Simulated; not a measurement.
# CoCl (triplet): PBE, r2SCAN, PBE0, B3LYP, CAM-B3LYP over vertical spin and charge gaps, def2-SVP

How well do these functionals follow the top wave-function level for CoCl (triplet) over vertical spin and charge gaps?

The runs use an electronic-structure code, Gaussian basis; def2-SVP, all electrons in the functionals.

Plan: PBE, r2SCAN, PBE0, B3LYP, CAM-B3LYP, at charge 0, triplet; charge 0, singlet; charge 0, quintet; charge 1, doublet; charge 1, quartet (not every functional at every point).

16 further runs of the same task are left out: 3 for a known fault of the program, 5 that didn't finish, 8 set aside as unsound or not needed. Runs told in other sessions of the task aren't counted.

**1. The geometry**

The geometry is a PBE0/def2-TZVP stationary point (not a proven minimum).

2 atoms, charge 0, spin multiplicity 3.

Atoms are counted from 1 here; the program's logs count them from 0.

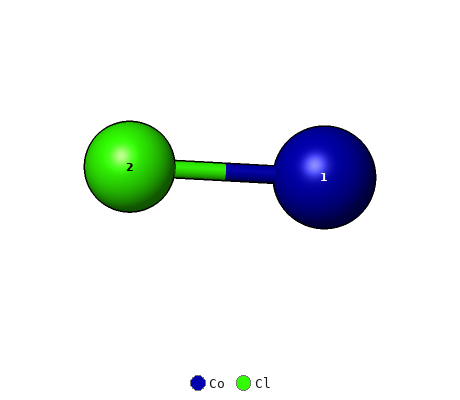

The geometry (cobalt blue, chlorine green); atoms are numbered from 1 in the order of the file.

No dispersion term is added. B3LYP takes the VWN-RPA correlation.

The geometry shown and the zero of energy belong to the point charge 0, triplet. The yardstick, UCCSD(T), and other wave-function levels (R restricted, U unrestricted, valence and pair active spaces) come from earlier runs.

**2. PBE, charge 0, triplet**

Input file in.yaml:

```yaml
crystal:
  periodic: [false, false, false]
  atoms:
    - {symbol: Co, position_ang: [0.000000, 0.000000, 0.000000]}
    - {symbol: Cl, position_ang: [0.000000, 0.000000, 2.092400]}
basis:
  gaussian: {orbitals: def2-SVP}
magnetization: {spin_polarized: true, initial_magnetization: 2}
hamiltonian: {xc: {name: PBE}}
output: {orbitals: {seedname: orbitals}}
```

Run with:

```sh
$ dft run in.yaml --threads 1 --pin off --events-out ev --progress --plain --max-ram 2393MiB
```

Standard output:

```text
Functional definition: PBE
  name "PBE"
  cite "Perdew, Burke & Ernzerhof, Phys. Rev. Lett. 77, 3865 (1996) doi:10.1103/PhysRevLett.77.3865"
  parent pbe
  parameter kappa = 0.804
  parameter beta = 0.06672455060314922
  exchange = pbe_x(kappa = kappa, mu = beta*pi^2/3)
  correlation = pbe_c(beta = beta)
581 factors; their error is unknown
mean field evaluation 1: about -50111.8702 eV, gradient 7.0e1 eV
mean field evaluation 2: about -49746.1660 eV, gradient 1.1e2 eV
mean field evaluation 4: about -49926.0978 eV, gradient 1.9e2 eV
mean field evaluation 8: about -50128.8927 eV, gradient 1.2e0 eV
mean field evaluation 16: about -50128.9666 eV, gradient 1.8e-2 eV
mean field evaluation 32: about -50128.8927 eV, gradient 1.2e0 eV
mean field evaluation 64: about -50128.8751 eV, gradient 3.8e-4 eV
mean field evaluation 96: about -50128.5527 eV, gradient 8.0e-1 eV
mean field evaluation 128: about -50128.7969 eV, gradient 6.2e0 eV
mean field evaluation 160: about -50126.3762 eV, gradient 7.4e0 eV
mean field evaluation 192: about -50128.9046 eV, gradient 1.3e0 eV
mean field -50128.96664216 eV, -1842.2055454653 hartree, gradient 8.1e-6 eV, S^2 2.148632; 16 other end points of the search recorded, 0 dependent functions left out
reference -50128.96668624 eV, -1842.2055470854 hartree; 23, 21 occupied and 26, 28 virtual orbitals, 581 factors
Total energy: -50128.96668624 eV, -1842.2055470854 hartree
```

Wall time 9 s (1 thread of Intel Xeon 6975P-C, shared host).

From the report: ⟨S²⟩ of the determinant 2.149 (pure triplet: 2.00).

**3. PBE, charge 0, singlet**

Edit in.yaml of step 2 so:

```diff
@@ -7,3 +7,3 @@
   gaussian: {orbitals: def2-SVP}
-magnetization: {spin_polarized: true, initial_magnetization: 2}
+magnetization: {spin_polarized: true, initial_magnetization: 0}
 hamiltonian: {xc: {name: PBE}}
```

Launched as before.

Standard output, shortened:

```text
Functional definition: PBE
  name "PBE"
  cite "Perdew, Burke & Ernzerhof, Phys. Rev. Lett. 77, 3865 (1996) doi:10.1103/PhysRevLett.77.3865"
  parent pbe
[...]
581 factors; their error is unknown
[...]
mean field -50128.24729020 eV, -1842.1791097684 hartree, gradient 9.6e-6 eV, S^2 1.011361; 19 other end points of the search recorded, 0 dependent functions left out
reference -50128.24732967 eV, -1842.1791112190 hartree; 22, 22 occupied and 27, 27 virtual orbitals, 581 factors
Total energy: -50128.24732967 eV, -1842.1791112190 hartree
```

It took 16 s on 1 thread of Intel Xeon 6975P-C, shared host.

From the report: ⟨S²⟩ of the determinant 1.011 (pure singlet: 0.00). The determinant of PBE (⟨S²⟩ 1.01) is far from a pure spin state, so its energy mixes those of several spin states; that is harmless only where they are near-degenerate.

From charge 0, triplet: +16.6 kcal/mol.

**4. PBE, charge 0, quintet**

Edit in.yaml of step 3 so:

```diff
@@ -7,3 +7,3 @@
   gaussian: {orbitals: def2-SVP}
-magnetization: {spin_polarized: true, initial_magnetization: 0}
+magnetization: {spin_polarized: true, initial_magnetization: 4}
 hamiltonian: {xc: {name: PBE}}
```

The command is unchanged.

Standard output, shortened:

```text
Functional definition: PBE
  name "PBE"
  cite "Perdew, Burke & Ernzerhof, Phys. Rev. Lett. 77, 3865 (1996) doi:10.1103/PhysRevLett.77.3865"
  parent pbe
[...]
581 factors; their error is unknown
[...]
mean field -50128.40567753 eV, -1842.1849303955 hartree, gradient 9.2e-6 eV, S^2 6.001319; 16 other end points of the search recorded, 0 dependent functions left out
reference -50128.40572354 eV, -1842.1849320865 hartree; 24, 20 occupied and 25, 29 virtual orbitals, 581 factors
Total energy: -50128.40572354 eV, -1842.1849320865 hartree
```

It took 12 s on 1 thread of Intel Xeon 6975P-C, shared host.

From the report: ⟨S²⟩ of the determinant 6.001 (pure quintet: 6.00).

From charge 0, triplet: +12.9 kcal/mol.

**5. PBE, charge 1, doublet**

Edit in.yaml of step 4 so:

```diff
@@ -7,3 +7,4 @@
   gaussian: {orbitals: def2-SVP}
-magnetization: {spin_polarized: true, initial_magnetization: 4}
+total_charge: 1
+magnetization: {spin_polarized: true, initial_magnetization: 1}
 hamiltonian: {xc: {name: PBE}}
```

Same command.

Standard output, shortened:

```text
Functional definition: PBE
  name "PBE"
  cite "Perdew, Burke & Ernzerhof, Phys. Rev. Lett. 77, 3865 (1996) doi:10.1103/PhysRevLett.77.3865"
  parent pbe
[...]
581 factors; their error is unknown
[...]
mean field -50120.17978835 eV, -1841.8826345438 hartree, gradient 1.1e-6 eV, S^2 1.752119; 25 other end points of the search recorded, 0 dependent functions left out
reference -50120.17984096 eV, -1841.8826364773 hartree; 22, 21 occupied and 27, 28 virtual orbitals, 581 factors
Total energy: -50120.17984096 eV, -1841.8826364773 hartree
```

Wall time 21 s (1 thread of Intel Xeon 6975P-C, shared host).

From the report: ⟨S²⟩ of the determinant 1.752 (pure doublet: 0.75). The determinant of PBE (⟨S²⟩ 1.75) is far from a pure spin state, so its energy mixes those of several spin states; that is harmless only where they are near-degenerate.

From charge 0, triplet: +202.6 kcal/mol.

**6. PBE, charge 1, quartet**

Edit in.yaml of step 5 so:

```diff
@@ -8,3 +8,3 @@
 total_charge: 1
-magnetization: {spin_polarized: true, initial_magnetization: 1}
+magnetization: {spin_polarized: true, initial_magnetization: 3}
 hamiltonian: {xc: {name: PBE}}
```

Launched as before.

Standard output, shortened:

```text
Functional definition: PBE
  name "PBE"
  cite "Perdew, Burke & Ernzerhof, Phys. Rev. Lett. 77, 3865 (1996) doi:10.1103/PhysRevLett.77.3865"
  parent pbe
[...]
581 factors; their error is unknown
[...]
mean field -50120.95873196 eV, -1841.9112601936 hartree, gradient 4.4e-6 eV, S^2 3.753987; 9 other end points of the search recorded, 0 dependent functions left out
reference -50120.95878731 eV, -1841.9112622276 hartree; 23, 20 occupied and 26, 29 virtual orbitals, 581 factors
Total energy: -50120.95878731 eV, -1841.9112622276 hartree
```

It took 8.5 s on 1 thread of Intel Xeon 6975P-C, shared host.

From the report: ⟨S²⟩ of the determinant 3.754 (pure quartet: 3.75).

From charge 0, triplet: +184.7 kcal/mol.

**7. r2SCAN, charge 0, triplet**

Input file in.yaml:

```yaml
crystal:
  periodic: [false, false, false]
  atoms:
    - {symbol: Co, position_ang: [0.000000, 0.000000, 0.000000]}
    - {symbol: Cl, position_ang: [0.000000, 0.000000, 2.092400]}
basis:
  gaussian: {orbitals: def2-SVP}
magnetization: {spin_polarized: true, initial_magnetization: 2}
hamiltonian: {xc: {name: r2SCAN}}
output: {forces: true}
```

Same command.

Standard output, shortened:

```text
Functional definition: r2SCAN
  name "r2SCAN"
  cite "Furness, Kaplan, Ning, Perdew & Sun, J. Phys. Chem. Lett. 11, 8208 (2020) doi:10.1021/acs.jpclett.0c02405"
  cite "Furness, Kaplan, Ning, Perdew & Sun, J. Phys. Chem. Lett. 11, 9248 (2020) doi:10.1021/acs.jpclett.0c03077"
  parent r2scan
[...]
581 factors; their error is unknown
[...]
mean field -50139.61750443 eV, -1842.5969574344 hartree, gradient 1.1e-5 eV, S^2 2.257096; 17 other end points of the search recorded, 0 dependent functions left out
[...]
reference -50139.61753022 eV, -1842.5969583820 hartree; 23, 21 occupied and 26, 28 virtual orbitals, 581 factors
Total energy: -50139.61753022 eV, -1842.5969583820 hartree
Atom 0 at     0.000000     0.000000     0.000000 Å, force     0.000000    -0.000001     0.104999 eV/Å
Atom 1 at     0.000000     0.000000     2.092400 Å, force    -0.000000     0.000001    -0.104999 eV/Å
Dipole moment:    -0.000000    -0.000016    -0.918182 e Å
```

Run time: 19 s. Hardware: 1 thread of Intel Xeon 6975P-C, shared host.

From the report: ⟨S²⟩ of the determinant 2.257 (pure triplet: 2.00).

**8. r2SCAN, charge 0, singlet**

Edit in.yaml of step 7 so:

```diff
@@ -7,3 +7,3 @@
   gaussian: {orbitals: def2-SVP}
-magnetization: {spin_polarized: true, initial_magnetization: 2}
+magnetization: {spin_polarized: true, initial_magnetization: 0}
 hamiltonian: {xc: {name: r2SCAN}}
```

The command is unchanged.

Standard output, shortened:

```text
Functional definition: r2SCAN
  name "r2SCAN"
  cite "Furness, Kaplan, Ning, Perdew & Sun, J. Phys. Chem. Lett. 11, 8208 (2020) doi:10.1021/acs.jpclett.0c02405"
  cite "Furness, Kaplan, Ning, Perdew & Sun, J. Phys. Chem. Lett. 11, 9248 (2020) doi:10.1021/acs.jpclett.0c03077"
  parent r2scan
[...]
581 factors; their error is unknown
[...]
mean field -50138.63187328 eV, -1842.5607361576 hartree, gradient 8.6e-7 eV, S^2 1.292338; 15 other end points of the search recorded, 0 dependent functions left out
[...]
reference -50138.63189864 eV, -1842.5607370899 hartree; 22, 22 occupied and 27, 27 virtual orbitals, 581 factors
Total energy: -50138.63189864 eV, -1842.5607370899 hartree
Atom 0 at     0.000000     0.000000     0.000000 Å, force     0.000000    -0.000000     0.238259 eV/Å
Atom 1 at     0.000000     0.000000     2.092400 Å, force    -0.000000     0.000000    -0.238259 eV/Å
Dipole moment:    -0.000000    -0.000000    -0.864015 e Å
```

Wall time 35 s (1 thread of Intel Xeon 6975P-C, shared host).

From the report: ⟨S²⟩ of the determinant 1.292 (pure singlet: 0.00). The determinant of r2SCAN (⟨S²⟩ 1.29) is far from a pure spin state, so its energy mixes those of several spin states; that is harmless only where they are near-degenerate.

From charge 0, triplet: +22.7 kcal/mol.

**9. r2SCAN, charge 0, quintet**

Edit in.yaml of step 8 so:

```diff
@@ -7,4 +7,3 @@
   gaussian: {orbitals: def2-SVP}
-magnetization: {spin_polarized: true, initial_magnetization: 0}
+magnetization: {spin_polarized: true, initial_magnetization: 4}
 hamiltonian: {xc: {name: r2SCAN}}
-output: {forces: true}
```

Launched as before.

Standard output, shortened:

```text
Functional definition: r2SCAN
  name "r2SCAN"
  cite "Furness, Kaplan, Ning, Perdew & Sun, J. Phys. Chem. Lett. 11, 8208 (2020) doi:10.1021/acs.jpclett.0c02405"
  cite "Furness, Kaplan, Ning, Perdew & Sun, J. Phys. Chem. Lett. 11, 9248 (2020) doi:10.1021/acs.jpclett.0c03077"
  parent r2scan
[...]
581 factors; their error is unknown
[...]
mean field -50139.27056787 eV, -1842.5842077510 hartree, gradient 8.1e-6 eV, S^2 6.001940; 3 other end points of the search recorded, 0 dependent functions left out
reference -50139.27059094 eV, -1842.5842085989 hartree; 24, 20 occupied and 25, 29 virtual orbitals, 581 factors
Total energy: -50139.27059094 eV, -1842.5842085989 hartree
```

It took 12 s on 1 thread of Intel Xeon 6975P-C, shared host.

From the report: ⟨S²⟩ of the determinant 6.002 (pure quintet: 6.00).

From charge 0, triplet: +8.0 kcal/mol.

**10. r2SCAN, charge 1, doublet**

Edit in.yaml of step 9 so:

```diff
@@ -7,3 +7,4 @@
   gaussian: {orbitals: def2-SVP}
-magnetization: {spin_polarized: true, initial_magnetization: 4}
+total_charge: 1
+magnetization: {spin_polarized: true, initial_magnetization: 1}
 hamiltonian: {xc: {name: r2SCAN}}
```

Launched as before.

Standard output, shortened:

```text
Functional definition: r2SCAN
  name "r2SCAN"
  cite "Furness, Kaplan, Ning, Perdew & Sun, J. Phys. Chem. Lett. 11, 8208 (2020) doi:10.1021/acs.jpclett.0c02405"
  cite "Furness, Kaplan, Ning, Perdew & Sun, J. Phys. Chem. Lett. 11, 9248 (2020) doi:10.1021/acs.jpclett.0c03077"
  parent r2scan
[...]
581 factors; their error is unknown
[...]
mean field -50130.79987246 eV, -1842.2729154363 hartree, gradient 3.1e-6 eV, S^2 1.757888; 27 other end points of the search recorded, 0 dependent functions left out
reference -50130.79990447 eV, -1842.2729166125 hartree; 22, 21 occupied and 27, 28 virtual orbitals, 581 factors
Total energy: -50130.79990447 eV, -1842.2729166125 hartree
```

Wall time 48 s (1 thread of Intel Xeon 6975P-C, shared host).

From the report: ⟨S²⟩ of the determinant 1.758 (pure doublet: 0.75). The determinant of r2SCAN (⟨S²⟩ 1.76) is far from a pure spin state, so its energy mixes those of several spin states; that is harmless only where they are near-degenerate.

From charge 0, triplet: +203.3 kcal/mol.

**11. r2SCAN, charge 1, quartet**

Edit in.yaml of step 10 so:

```diff
@@ -8,3 +8,3 @@
 total_charge: 1
-magnetization: {spin_polarized: true, initial_magnetization: 1}
+magnetization: {spin_polarized: true, initial_magnetization: 3}
 hamiltonian: {xc: {name: r2SCAN}}
```

The command is unchanged.

Standard output, shortened:

```text
Functional definition: r2SCAN
  name "r2SCAN"
  cite "Furness, Kaplan, Ning, Perdew & Sun, J. Phys. Chem. Lett. 11, 8208 (2020) doi:10.1021/acs.jpclett.0c02405"
  cite "Furness, Kaplan, Ning, Perdew & Sun, J. Phys. Chem. Lett. 11, 9248 (2020) doi:10.1021/acs.jpclett.0c03077"
  parent r2scan
[...]
581 factors; their error is unknown
[...]
mean field -50131.52894632 eV, -1842.2997084066 hartree, gradient 6.1e-6 eV, S^2 3.754636; 8 other end points of the search recorded, 0 dependent functions left out
reference -50131.52897499 eV, -1842.2997094599 hartree; 23, 20 occupied and 26, 29 virtual orbitals, 581 factors
Total energy: -50131.52897499 eV, -1842.2997094599 hartree
```

It took 24 s on 1 thread of Intel Xeon 6975P-C, shared host.

From the report: ⟨S²⟩ of the determinant 3.755 (pure quartet: 3.75).

From charge 0, triplet: +186.5 kcal/mol.

**12. PBE0, charge 0, triplet**

Input file in.yaml:

```yaml
crystal:
  periodic: [false, false, false]
  atoms:
    - {symbol: Co, position_ang: [0.000000, 0.000000, 0.000000]}
    - {symbol: Cl, position_ang: [0.000000, 0.000000, 2.092400]}
basis:
  gaussian: {orbitals: def2-SVP}
magnetization: {spin_polarized: true, initial_magnetization: 2}
hamiltonian: {xc: {name: PBE0}}
output: {forces: true, orbitals: {seedname: orbitals}}
```

Launched as before.

Standard output, shortened:

```text
Functional definition: PBE0
  name "PBE0"
  cite "Adamo & Barone, J. Chem. Phys. 110, 6158 (1999) doi:10.1063/1.478522"
  cite "Perdew, Burke & Ernzerhof, Phys. Rev. Lett. 77, 3865 (1996) doi:10.1103/PhysRevLett.77.3865"
  parent pbe
[...]
496 factors; integrals over basis functions are off by at most 9.3e-4 eV
[...]
mean field -50130.38070401 eV, -1842.2575112800 hartree, gradient 6.9e-7 eV, S^2 2.322150; 8 other end points of the search recorded, 0 dependent functions left out
[...]
reference -50130.38073988 eV, -1842.2575125982 hartree; 23, 21 occupied and 26, 28 virtual orbitals, 496 factors
Total energy: -50130.38073988 eV, -1842.2575125982 hartree
Atom 0 at     0.000000     0.000000     0.000000 Å, force     0.000000     0.000000    -0.107564 eV/Å
Atom 1 at     0.000000     0.000000     2.092400 Å, force    -0.000000    -0.000000     0.107564 eV/Å
Dipole moment:     0.000001     0.000000    -0.954686 e Å
```

It took 6.5 s on 1 thread of Intel Xeon 6975P-C, shared host.

From the report: ⟨S²⟩ of the determinant 2.322 (pure triplet: 2.00).

**13. PBE0, charge 0, singlet**

Edit in.yaml of step 12 so:

```diff
@@ -7,3 +7,3 @@
   gaussian: {orbitals: def2-SVP}
-magnetization: {spin_polarized: true, initial_magnetization: 2}
+magnetization: {spin_polarized: true, initial_magnetization: 0}
 hamiltonian: {xc: {name: PBE0}}
```

The command is unchanged.

Standard output, shortened:

```text
Functional definition: PBE0
  name "PBE0"
  cite "Adamo & Barone, J. Chem. Phys. 110, 6158 (1999) doi:10.1063/1.478522"
  cite "Perdew, Burke & Ernzerhof, Phys. Rev. Lett. 77, 3865 (1996) doi:10.1103/PhysRevLett.77.3865"
  parent pbe
[...]
496 factors; integrals over basis functions are off by at most 9.3e-4 eV
[...]
mean field -50129.48452069 eV, -1842.2245771503 hartree, gradient 2.8e-8 eV, S^2 1.043346; 7 other end points of the search recorded, 0 dependent functions left out
[...]
reference -50129.48455228 eV, -1842.2245783114 hartree; 22, 22 occupied and 27, 27 virtual orbitals, 496 factors
Total energy: -50129.48455228 eV, -1842.2245783114 hartree
Atom 0 at     0.000000     0.000000     0.000000 Å, force     0.000000    -0.000000     0.178363 eV/Å
Atom 1 at     0.000000     0.000000     2.092400 Å, force    -0.000000     0.000000    -0.178363 eV/Å
Dipole moment:     0.002360    -0.004432    -1.047884 e Å
```

Run time: 12 s. Hardware: 1 thread of Intel Xeon 6975P-C, shared host.

From the report: ⟨S²⟩ of the determinant 1.043 (pure singlet: 0.00). The determinant of PBE0 (⟨S²⟩ 1.04) is far from a pure spin state, so its energy mixes those of several spin states; that is harmless only where they are near-degenerate.

From charge 0, triplet: +20.7 kcal/mol.

Orbitals, density, ELF and potential are computed afterwards from the orbital file.

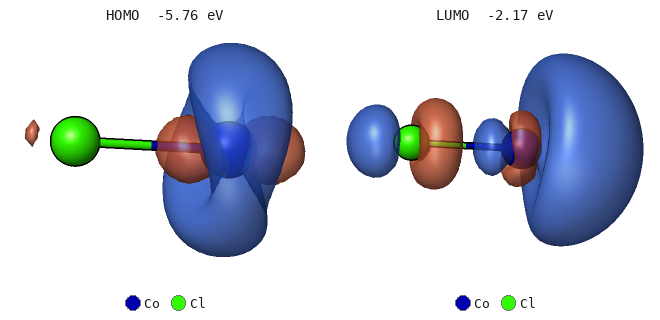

Frontier orbitals at PBE0/def2-SVP (alpha spin); each surface holds 70 % of the orbital's density, blue and red mark the sign.

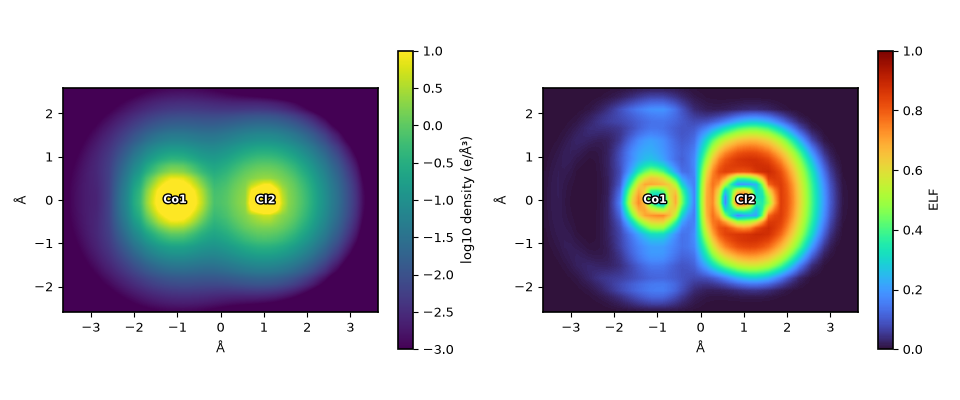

Density (left) and ELF (right) in a plane through or near 2 of the atoms.

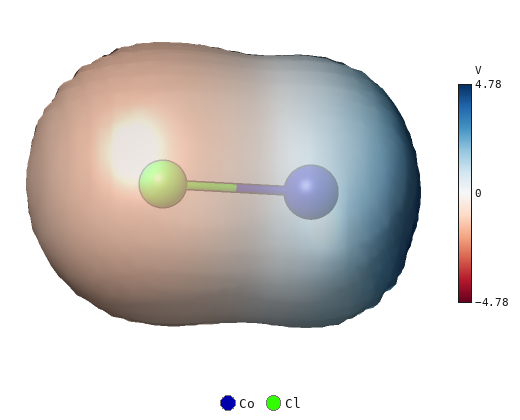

The potential that a unit positive charge feels on the 0.002 e/bohr³ surface, from -1.40 V near Cl2 to 4.78 V near Co1.

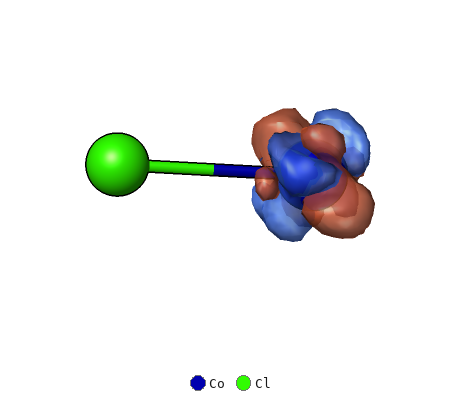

Spin density at ±0.3 e/Å³ (alpha excess blue, beta excess red).

**14. PBE0, charge 0, quintet**

Input file in.yaml:

```yaml
crystal:
  periodic: [false, false, false]
  atoms:
    - {symbol: Co, position_ang: [0.000000, 0.000000, 0.000000]}
    - {symbol: Cl, position_ang: [0.000000, 0.000000, 2.092400]}
basis:
  gaussian: {orbitals: def2-SVP}
magnetization: {spin_polarized: true, initial_magnetization: 4}
hamiltonian: {xc: {name: PBE0}}
output: {orbitals: {seedname: orbitals}}
```

The command is unchanged.

Standard output, shortened:

```text
Functional definition: PBE0
  name "PBE0"
  cite "Adamo & Barone, J. Chem. Phys. 110, 6158 (1999) doi:10.1063/1.478522"
  cite "Perdew, Burke & Ernzerhof, Phys. Rev. Lett. 77, 3865 (1996) doi:10.1103/PhysRevLett.77.3865"
  parent pbe
[...]
496 factors; integrals over basis functions are off by at most 9.3e-4 eV
[...]
mean field -50130.07516749 eV, -1842.2462830197 hartree, gradient 7.5e-6 eV, S^2 6.002839; 8 other end points of the search recorded, 0 dependent functions left out
reference -50130.07520358 eV, -1842.2462843463 hartree; 24, 20 occupied and 25, 29 virtual orbitals, 496 factors
Total energy: -50130.07520358 eV, -1842.2462843463 hartree
```

Wall time 8.5 s (1 thread of Intel Xeon 6975P-C, shared host).

From the report: ⟨S²⟩ of the determinant 6.003 (pure quintet: 6.00).

From charge 0, triplet: +7.0 kcal/mol.

**15. PBE0, charge 1, doublet**

Edit in.yaml of step 14 so:

```diff
@@ -7,3 +7,4 @@
   gaussian: {orbitals: def2-SVP}
-magnetization: {spin_polarized: true, initial_magnetization: 4}
+total_charge: 1
+magnetization: {spin_polarized: true, initial_magnetization: 1}
 hamiltonian: {xc: {name: PBE0}}
```

The command is unchanged.

Standard output, shortened:

```text
Functional definition: PBE0
  name "PBE0"
  cite "Adamo & Barone, J. Chem. Phys. 110, 6158 (1999) doi:10.1063/1.478522"
  cite "Perdew, Burke & Ernzerhof, Phys. Rev. Lett. 77, 3865 (1996) doi:10.1103/PhysRevLett.77.3865"
  parent pbe
[...]
496 factors; integrals over basis functions are off by at most 9.3e-4 eV
[...]
mean field -50121.39238855 eV, -1841.9271967791 hartree, gradient 1.6e-6 eV, S^2 1.757404; 16 other end points of the search recorded, 0 dependent functions left out
reference -50121.39243072 eV, -1841.9271983289 hartree; 22, 21 occupied and 27, 28 virtual orbitals, 496 factors
Total energy: -50121.39243072 eV, -1841.9271983289 hartree
```

It took 24 s on 1 thread of Intel Xeon 6975P-C, shared host.

From the report: ⟨S²⟩ of the determinant 1.757 (pure doublet: 0.75). The determinant of PBE0 (⟨S²⟩ 1.76) is far from a pure spin state, so its energy mixes those of several spin states; that is harmless only where they are near-degenerate.

From charge 0, triplet: +207.3 kcal/mol.

**16. PBE0, charge 1, quartet**

Edit in.yaml of step 15 so:

```diff
@@ -8,3 +8,3 @@
 total_charge: 1
-magnetization: {spin_polarized: true, initial_magnetization: 1}
+magnetization: {spin_polarized: true, initial_magnetization: 3}
 hamiltonian: {xc: {name: PBE0}}
```

Same command.

Standard output, shortened:

```text
Functional definition: PBE0
  name "PBE0"
  cite "Adamo & Barone, J. Chem. Phys. 110, 6158 (1999) doi:10.1063/1.478522"
  cite "Perdew, Burke & Ernzerhof, Phys. Rev. Lett. 77, 3865 (1996) doi:10.1103/PhysRevLett.77.3865"
  parent pbe
[...]
496 factors; integrals over basis functions are off by at most 9.3e-4 eV
[...]
mean field -50122.30210512 eV, -1841.9606282464 hartree, gradient 2.0e-6 eV, S^2 3.757072; 5 other end points of the search recorded, 0 dependent functions left out
reference -50122.30215678 eV, -1841.9606301451 hartree; 23, 20 occupied and 26, 29 virtual orbitals, 496 factors
Total energy: -50122.30215678 eV, -1841.9606301451 hartree
```

It took 7.5 s on 1 thread of Intel Xeon 6975P-C, shared host.

From the report: ⟨S²⟩ of the determinant 3.757 (pure quartet: 3.75).

From charge 0, triplet: +186.3 kcal/mol.

(Part 1 of 2 ends here.)
